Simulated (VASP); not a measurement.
# YbS: structure and properties in VASP

What structure does YbS take at this level, and what are its properties? The steps: magnetic order: ferromagnetic, magnetic order: antiferromagnetic, q = (0, 0, 1/2), magnetic order: antiferromagnetic, q = (1/2, 1/2, 0), the orders side by side, relaxing cell and atoms (PBEsol + U), second relaxation, density, ELF and potential (PBEsol + U), bands along the symmetry lines (PBEsol + U), density of states (PBEsol + U), field gradients at the nuclei (PBEsol + U), volume scan with PBEsol + U, fit for PBEsol + U and a single point (PBEsol + U), changed input. The start is a cell from a database of measured crystal structures.

Method: PBEsol, DFT+U (Yb f 6 eV), spin-polarised from a ferromagnetic start (one magnetic atom a cell); plane waves and PAW (Yb, S), in the first sound run; inputs show where later runs differ, in VASP 6.6.1.

The database entry behind the starting cell differs from later determinations by our own check (about 0.3 % short), so it need not match the best structure at ambient conditions.

### Step 1. Starting point

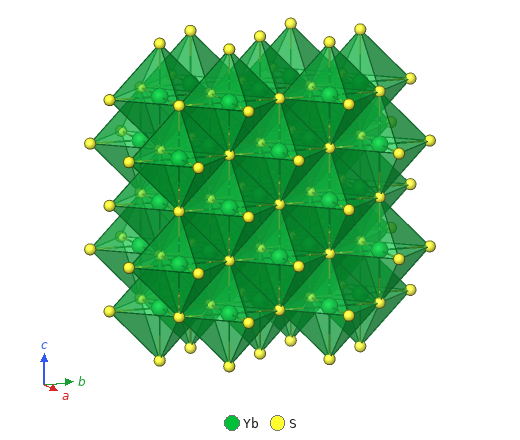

The starting structure, seen slightly off an axis (ytterbium green, sulfur yellow). 1×2×2 cells are drawn. This picture shows the conventional cell, with its axes. Some periodic images of atoms are drawn too.

### Step 2. Magnetic order: ferromagnetic

The properties of a magnet depend on its order, so a few collinear patterns are compared first on the cell as listed, beginning with all moments parallel. PBEsol restores the gradient expansion of exchange and is tuned for the cells of solids. A Hubbard U penalises fractional filling of the localised shell, which semilocal functionals favour.

INCAR

```
SYSTEM = YbS
PREC = Accurate
ENCUT = 450
EDIFF = 1E-06
NELM = 150
ISMEAR = 0
SIGMA = 0.05
LREAL = .FALSE.
ALGO = Normal
GGA = PS
NBANDS = 23
ISPIN = 2
MAGMOM = 1 0
LDAU = .TRUE.
LDAUTYPE = 2
LDAUL = 3 -1
LDAUU = 6 0
LDAUJ = 0 0
LDAUPRINT = 1
LASPH = .TRUE.
LMAXMIX = 6
AMIX = 0.2
BMIX = 1E-04
AMIX_MAG = 0.8
BMIX_MAG = 1E-04
LORBIT = 11
LWAVE = .FALSE.
LCHARG = .FALSE.
KPAR = 4
ISIF = 2
```

POSCAR

```
YbS
1.0
    0.0000000000      2.8385000000      2.8385000000
    2.8385000000      0.0000000000      2.8385000000
    2.8385000000      2.8385000000      0.0000000000
Yb S
1 1
Direct
    0.5000000000      0.5000000000      0.5000000000
    0.0000000000      0.0000000000      0.0000000000
```

KPOINTS

```
Automatic mesh
0
Gamma
7 7 7
0 0 0
```

PAW data sets: Yb and S (PBE family, release 64).

Run with:

```sh
$ mpirun -np 4 vasp_std
```

Log:

```text
[banner, memory and clock lines left out]
running    4 mpi-ranks, on    1 nodes
 distrk:  each k-point on    1 cores,    4 groups
 distr:  one band on    1 cores,    1 groups

 POSCAR found type information on POSCAR YbS
 POSCAR found :  2 types and       2 ions
|                                                                             |
|               ----> ADVICE to this user running VASP <----                  |
|                                                                             |
|     You enforced a specific xc type in the INCAR file but a different       |
|     [... a line on the potential file left out ...]
|     I HOPE YOU KNOW WHAT YOU ARE DOING!                                     |
|                                                                             |

 LDA part: xc-table for (Slater+PW92), standard interpolation
 POSCAR, INCAR and KPOINTS ok, starting setup
 FFT: planning ... GRIDC
 FFT: planning ... GRID_SOFT
 FFT: planning ... GRID
 WAVECAR not read
 entering main loop
       N       E                     dE             d eps       ncg     rms          rms(c)
DAV:   1     0.158986264846E+03    0.15899E+03   -0.94742E+03  2675   0.735E+03
DAV:   2     0.108648036668E+02   -0.14812E+03   -0.14028E+03  2502   0.823E+02
DAV:   3    -0.850112727931E+01   -0.19366E+02   -0.19077E+02  2656   0.118E+02
DAV:   4    -0.118253052309E+02   -0.33242E+01   -0.33093E+01  3393   0.379E+01
DAV:   5    -0.122458129508E+02   -0.42051E+00   -0.42024E+00  3051   0.129E+01    0.234E+01
DAV:   6    -0.119146370342E+02    0.33118E+00   -0.20353E+00  2788   0.723E+01    0.189E+01
DAV:   7    -0.118823949278E+02    0.32242E-01   -0.42577E-01  3434   0.109E+01    0.222E+01
DAV:   8    -0.118859083325E+02   -0.35134E-02   -0.19973E-02  3349   0.132E+00    0.237E+01
DAV:   9    -0.118733749821E+02    0.12533E-01   -0.67476E-02  3124   0.688E+00    0.104E+01
DAV:  10    -0.118818997971E+02   -0.85248E-02   -0.39489E-02  2731   0.194E+00    0.408E+00
DAV:  11    -0.118791095619E+02    0.27902E-02   -0.47393E-03  2875   0.179E+00    0.249E+00
DAV:  12    -0.118772981363E+02    0.18114E-02   -0.43776E-03  2898   0.731E-01    0.141E+00
DAV:  13    -0.118772331349E+02    0.65001E-04   -0.63747E-04  2914   0.164E-01    0.105E+00
DAV:  14    -0.118772280904E+02    0.50445E-05   -0.62037E-05  3465   0.660E-02    0.972E-01
DAV:  15    -0.118772104350E+02    0.17655E-04   -0.68205E-05  2973   0.251E-01    0.311E-01
DAV:  16    -0.118772108337E+02   -0.39863E-06   -0.14223E-05  3248   0.453E-02    0.289E-01
DAV:  17    -0.118772108344E+02   -0.75670E-09   -0.85838E-07  1824   0.834E-03
   1 F= -.11877211E+02 E0= -.11877211E+02  d E =-.132103E-16  mag=     0.0000
```

Wall time 33 s (4 MPI ranks of Intel Xeon Platinum 8488C (Sapphire Rapids), shared host); peak memory 0.75 GiB; 2.1 min of CPU time.

The logs omit lines about the potential files and the build; timing stands in the text.

OUTCAR, selected parts (step 2):

```text
ion  position               nearest neighbor table
   1  0.500  0.500  0.500-   2 2.84   2 2.84   2 2.84   2 2.84   2 2.84   2 2.84
   2  0.000  0.000  0.000-   1 2.84   1 2.84   1 2.84   1 2.84   1 2.84   1 2.84

  LATTYP: Found a face centered cubic cell.
 ALAT       =     5.6770000000

 Subroutine GETGRP returns: Found 48 space group operations
 (whereof 48 operations were pure point group operations)

The static configuration has the point symmetry O_h .

 Found     20 irreducible k-points:

   k-points           NKPTS =     20   k-points in BZ     NKDIM =     20   number of bands    NBANDS=     23

   dimension x,y,z NGX =    28 NGY =   28 NGZ =   28
   dimension x,y,z NGXF=    56 NGYF=   56 NGZF=   56

   ENCUT  =  450.0 eV  33.07 Ry    5.75 a.u.   6.94  6.94  6.94*2*pi/ulx,y,z

   NELECT =      30.0000    total number of electrons

 k-points in reciprocal lattice and weights: Automatic mesh
   0.00000000  0.00000000  0.00000000       0.003
   0.14285714  0.00000000  0.00000000       0.023
   0.28571429  0.00000000  0.00000000       0.023
   0.42857143  0.00000000  0.00000000       0.023
   0.14285714  0.14285714  0.00000000       0.017
   0.28571429  0.14285714  0.00000000       0.070
   0.42857143  0.14285714  0.00000000       0.070
  -0.42857143  0.14285714  0.00000000       0.070
  -0.28571429  0.14285714  0.00000000       0.070
[...]
-0.42857143  0.42857143  0.14285714       0.070
  -0.28571429  0.42857143  0.14285714       0.070

atom =   1  type =  1  l = 3

 onsite density matrix

spin component  1

  0.9881 -0.0000  0.0001 -0.0000 -0.0000  0.0000  0.0000
 -0.0000  0.9865 -0.0000 -0.0000  0.0000  0.0000  0.0000
  0.0001 -0.0000  0.9881 -0.0000 -0.0000 -0.0000 -0.0000
 -0.0000 -0.0000 -0.0000  0.9882  0.0000  0.0000 -0.0000
 -0.0000  0.0000 -0.0000  0.0000  0.9881 -0.0000 -0.0001
  0.0000  0.0000 -0.0000  0.0000 -0.0000  0.9881  0.0000
  0.0000  0.0000 -0.0000 -0.0000 -0.0001  0.0000  0.9881

spin component  2

  0.9881 -0.0000  0.0000 -0.0000 -0.0000  0.0000  0.0000
 -0.0000  0.9865  0.0000 -0.0000  0.0000  0.0000  0.0000
  0.0000  0.0000  0.9881 -0.0000 -0.0000 -0.0000 -0.0000
 -0.0000 -0.0000 -0.0000  0.9881  0.0000  0.0000 -0.0000
 -0.0000  0.0000 -0.0000  0.0000  0.9881 -0.0000 -0.0000
  0.0000  0.0000 -0.0000  0.0000 -0.0000  0.9880  0.0000
  0.0000  0.0000 -0.0000 -0.0000 -0.0000  0.0000  0.9881

 occupancies and eigenvectors

  o =  0.9865  v =  0.0000  0.0000  0.0000  0.0000  0.0000  0.0000  0.0000 -0.0000 -1.0000  0.0000  0.0000  0.0000  0.0000  0.0000      0.0000  0.0000  0.0000  0.0000  0.0000  0.0000  0.0000  0.0000  0.0000  0.0000  0.0000  0.0000  0.0000  0.0000
  o =  0.9865  v =  0.0000  1.0000  0.0000  0.0000  0.0000  0.0000 -0.0000  0.0000  0.0000  0.0000  0.0000  0.0000  0.0000  0.0000      0.0000  0.0000  0.0000  0.0000  0.0000  0.0000  0.0000  0.0000  0.0000  0.0000  0.0000  0.0000  0.0000  0.0000
  o =  0.9880  v =  0.0000  0.0000  0.0000  0.0000  0.0000  0.0000  0.0000 -0.6124  0.0000  0.7906 -0.0000  0.0026  0.0026  0.0020      0.0000  0.0000  0.0000  0.0000  0.0000  0.0000  0.0000  0.0000  0.0000  0.0000  0.0000  0.0000  0.0000  0.0000
  o =  0.9880  v =  0.0000  0.0000  0.0000  0.0000  0.0000  0.0000  0.0000 -0.0023 -0.0000  0.0030 -0.0000 -0.7660 -0.2475 -0.5933      0.0000  0.0000  0.0000  0.0000  0.0000  0.0000  0.0000  0.0000  0.0000  0.0000  0.0000  0.0000  0.0000  0.0000
  o =  0.9880  v =  0.0000  0.0000  0.0000  0.0000  0.0000  0.0000  0.0000 -0.0010 -0.0000  0.0013  0.0000  0.1957 -0.9689  0.1516      0.0000  0.0000  0.0000  0.0000  0.0000  0.0000  0.0000  0.0000  0.0000  0.0000  0.0000  0.0000  0.0000  0.0000
  o =  0.9881  v =  0.0000 -0.0000  0.0000  0.0000  0.5343  0.7370  0.4139  0.0000  0.0000  0.0000  0.0000  0.0000  0.0000  0.0000      0.0000  0.0000  0.0000  0.0000  0.0000  0.0000  0.0000  0.0000  0.0000  0.0000  0.0000  0.0000  0.0000  0.0000
  o =  0.9881  v =  0.6124  0.0000 -0.7906  0.0000  0.0000 -0.0000 -0.0000  0.0000  0.0000  0.0000  0.0000  0.0000  0.0000  0.0000      0.0000  0.0000  0.0000  0.0000  0.0000  0.0000  0.0000  0.0000  0.0000  0.0000  0.0000  0.0000  0.0000  0.0000
  o =  0.9881  v =  0.0000 -0.0000 -0.0000 -0.0000 -0.5827  0.6758 -0.4513  0.0000  0.0000  0.0000  0.0000  0.0000  0.0000  0.0000      0.0000  0.0000  0.0000  0.0000  0.0000  0.0000  0.0000  0.0000  0.0000  0.0000  0.0000  0.0000  0.0000  0.0000
  o =  0.9881  v =  0.0000  0.0000  0.0000  0.0000  0.0000  0.0000  0.0000 -0.0098 -0.0000 -0.0076  0.0576 -0.6113 -0.0000  0.7892      0.0000  0.0000  0.0000  0.0000  0.0000  0.0000  0.0000  0.0000  0.0000  0.0000  0.0000  0.0000  0.0000  0.0000
  o =  0.9881  v =  0.0000  0.0000  0.0000  0.0000  0.0000  0.0000  0.0000 -0.7890 -0.0000 -0.6112 -0.0625  0.0054  0.0000 -0.0070      0.0000  0.0000  0.0000  0.0000  0.0000  0.0000  0.0000  0.0000  0.0000  0.0000  0.0000  0.0000  0.0000  0.0000
  o =  0.9881  v =  0.0000  0.0000  0.0000  0.0000  0.0000  0.0000  0.0000 -0.0489 -0.0000 -0.0379  0.9964  0.0357  0.0000 -0.0460      0.0000  0.0000  0.0000  0.0000  0.0000  0.0000  0.0000  0.0000  0.0000  0.0000  0.0000  0.0000  0.0000  0.0000
  o =  0.9882  v =  0.0000 -0.0000  0.0000  0.4296  0.5530 -0.0000 -0.7139  0.0000  0.0000  0.0000  0.0000  0.0000  0.0000  0.0000      0.0000  0.0000  0.0000  0.0000  0.0000  0.0000  0.0000  0.0000  0.0000  0.0000  0.0000  0.0000  0.0000  0.0000
  o =  0.9882  v =  0.0000 -0.0000  0.0000  0.9030 -0.2630 -0.0000  0.3396  0.0000  0.0000  0.0000  0.0000  0.0000  0.0000  0.0000      0.0000  0.0000  0.0000  0.0000  0.0000  0.0000  0.0000  0.0000  0.0000  0.0000  0.0000  0.0000  0.0000  0.0000
  o =  0.9882  v = -0.7906  0.0000 -0.6124  0.0000  0.0000 -0.0000 -0.0000  0.0000  0.0000  0.0000  0.0000  0.0000  0.0000  0.0000      0.0000  0.0000  0.0000  0.0000  0.0000  0.0000  0.0000  0.0000  0.0000  0.0000  0.0000  0.0000  0.0000  0.0000

 average (electrostatic) potential at core
       1 -31.1406       2 -87.9159

 E-fermi :   3.5638

 spin component 1
 k-point     1 :       0.0000    0.0000    0.0000
  band No.  band energies     occupation
    ...
     11       2.8353      1.00000
     12       2.8353      1.00000
     13       3.2630      1.00000
     14       3.2630      1.00000
     15       3.2630      1.00000
     16       5.2656      0.00000
     17       6.0338      0.00000
     18       6.0338      0.00000
     19       6.0338      0.00000
     20       7.0504      0.00000
    ...

 k-point     2 :       0.1429    0.0000    0.0000
  band No.  band energies     occupation
    ...
     11       2.8153      1.00000
     12       2.8359      1.00000
     13       3.0167      1.00000
     14       3.0881      1.00000
     15       3.0881      1.00000
     16       5.8205      0.00000
     17       6.4350      0.00000
     18       6.4351      0.00000
     19       6.6299      0.00000
     20       7.7572      0.00000
    ...

 k-point     3 :       0.2857    0.0000    0.0000
  band No.  band energies     occupation
    ...
     11       2.7767      1.00000
     12       2.8373      1.00000
     13       2.8631      1.00000
     14       2.8854      1.00000
     15       2.8854      1.00000
     16       6.1591      0.00000
     17       7.4719      0.00000
     18       7.4719      0.00000
     19       8.4132      0.00000
     20       9.4240      0.00000
    ...

 k-point     4 :       0.4286    0.0000    0.0000
  band No.  band energies     occupation
    ...
     11       2.7481      1.00000
     12       2.8048      1.00000
     13       2.8048      1.00000
     14       2.8314      1.00000
     15       2.8384      1.00000
     16       6.8629      0.00000
     17       8.8576      0.00000
     18       8.8925      0.00000
     19       8.8925      0.00000
     20      10.9242      0.00000
    ...

 k-point     5 :       0.1429    0.1429    0.0000
  band No.  band energies     occupation
    ...
     11       2.8156      1.00000
     12       2.8208      1.00000
     13       2.9474      1.00000
     14       3.1328      1.00000
     15       3.1328      1.00000
     16       5.4284      0.00000
     17       6.0675      0.00000
     18       6.9952      0.00000
     19       6.9952      0.00000
     20       7.2670      0.00000
    ...

 k-point     6 :       0.2857    0.1429    0.0000
  band No.  band energies     occupation
    ...
     11       2.7909      1.00000
     12       2.8203      1.00000
     13       2.8486      1.00000
     14       2.9463      1.00000
     15       2.9914      1.00000
     16       5.4193      0.00000
     17       7.0049      0.00000
     18       7.8066      0.00000
     19       8.0904      0.00000
     20       8.3685      0.00000
    ...

  Total       -0.9741179     -0.9741179     -0.9741179     -0.0000000      0.0000000     -0.0000000
  in kB      -34.1212883    -34.1212883    -34.1212883     -0.0000000      0.0000000     -0.0000000
  external PRESSURE =     -34.1212883 kB  Pullay stress =       0.0000000 kB

  energy-cutoff  :      450.00
  volume of cell :       45.74
      direct lattice vectors                 reciprocal lattice vectors
     0.000000000  2.838500000  2.838500000    -0.176149375  0.176149375  0.176149375
     2.838500000  0.000000000  2.838500000     0.176149375 -0.176149375  0.176149375
     2.838500000  2.838500000  0.000000000     0.176149375  0.176149375 -0.176149375

 POSITION                                       TOTAL-FORCE (eV/Angst)
 -----------------------------------------------------------------------------------
      2.83850      2.83850      2.83850         0.000000     -0.000000      0.000000
      0.00000      0.00000      0.00000        -0.000000      0.000000     -0.000000
 -----------------------------------------------------------------------------------
    total drift:                                0.000000      0.000000      0.000000

  FREE ENERGIE OF THE ION-ELECTRON SYSTEM (eV)
  ---------------------------------------------------
  free  energy   TOTEN  =       -11.8772108344 eV

  energy  without entropy=      -11.8772108344  energy(sigma->0) =      -11.87721083

 total charge
# of ion       s       p       d       f       tot
--------------------------------------------------
    1        2.097   6.062   0.304  13.821  22.284
    2        1.307   2.442   0.000   0.000   3.749
--------------------------------------------------
tot          3.405   8.504   0.304  13.821  26.034

 magnetization (x)
# of ion       s       p       d       f       tot
--------------------------------------------------
    1       -0.000  -0.000  -0.000   0.000   0.000
    2        0.000   0.000   0.000   0.000   0.000
--------------------------------------------------
tot          0.000   0.000  -0.000   0.000   0.000

[... 6 further parts left out ...]
```

The gap is read on the k-mesh alone, so it is an upper bound where the band edges lie off the mesh. DFT+U on an f shell has many metastable occupations, and no search among them was made. The PAW data sets were made with PBE, which is usual practice but a small mismatch for other functionals. At this level the cell is under a tension of 3.4 GPa, so at these settings it is away from equilibrium.

This step gave:

| Property | Result |
| --- | --- |
| electronic cycles | 17 |
| electrons | 30 |
| bands | 23 |
| irreducible k-points | 20 |
| symmetry operations | 48 |
| free energy (TOTEN) | -11.88 eV |
| Fermi energy | 3.564 eV |
| pressure | -3.412 GPa |
| metallic | no |
| valence top at k | 0, 0, 0 |
| conduction bottom at k | 0.4286, 0.4286, 0 |
| least direct gap at k | 0.4286, 0.4286, 0 |
| gap on the k-mesh | 0.5798 eV |
| least direct gap on the k-mesh | 0.8115 eV |

The spin moment in the PAW sphere vanishes on all atoms.

The moments fall under 0.1 μB, and the mesh shows a gap of 0.58 eV.

(Continued in part 2 of 11.)

[Lines on the potential files, build, host, timing and source positions are cut from VASP's logs without a mark.]

[Logs are printed without paths, hosts, clocks, repeated set-up lines and the standing remarks that a program may print on its own settings, such as how far it seeks lower states.]

[Hosts, paths, dates, database ids (printed as entryN), source tags and the programs' standing remarks are cut or masked in the printed files.]

[A measured line is paired with the nearest computed mode of its activity, which favours agreement.]

[In band tables of VASP the shares of atoms and orbitals are scaled to a sum of 1 inside the atoms' spheres.]
